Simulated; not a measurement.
# How the lattice of Rh takes up heat

Rhodium (Rh) in the cubic space group Fm3̄m; a = 3.829 Å. The phonons behind the curve were computed with PBE from force constants that density-functional perturbation theory gave on 4 × 4 × 4 wavevectors (a plane-wave cutoff of 420 eV and 24 × 24 × 24 k-points), at the computed lattice constants.

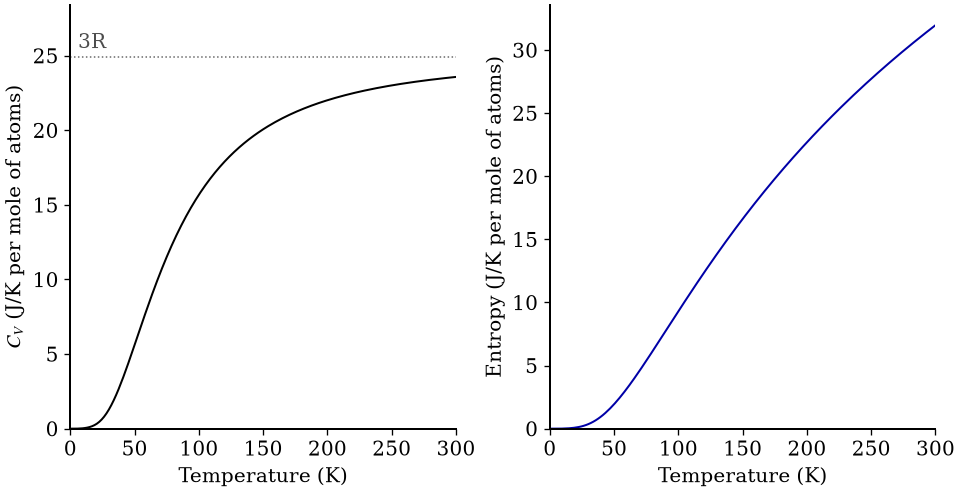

At 300 K the heat capacity is 23.6 J/K per mole of atoms, 95 % of the classical 3R = 24.9. It passes half of the classical value at 80 K. The highest phonon frequency is 235 cm⁻¹, which corresponds to 338 K: far below that temperature the stiffest modes are hardly excited. The vibrational entropy at 300 K is 32.0 J/K per mole of atoms. The calculation is harmonic and at constant volume, so a measured heat capacity at constant pressure lies somewhat higher at high temperature.

Run time: 4.7 min on 4 threads of Arm Neoverse V2, shared host (DFPT phonons, PBE, Rh, 1 atom, k-mesh 24×24×24, cutoff 420 eV, q-mesh 4×4×4).
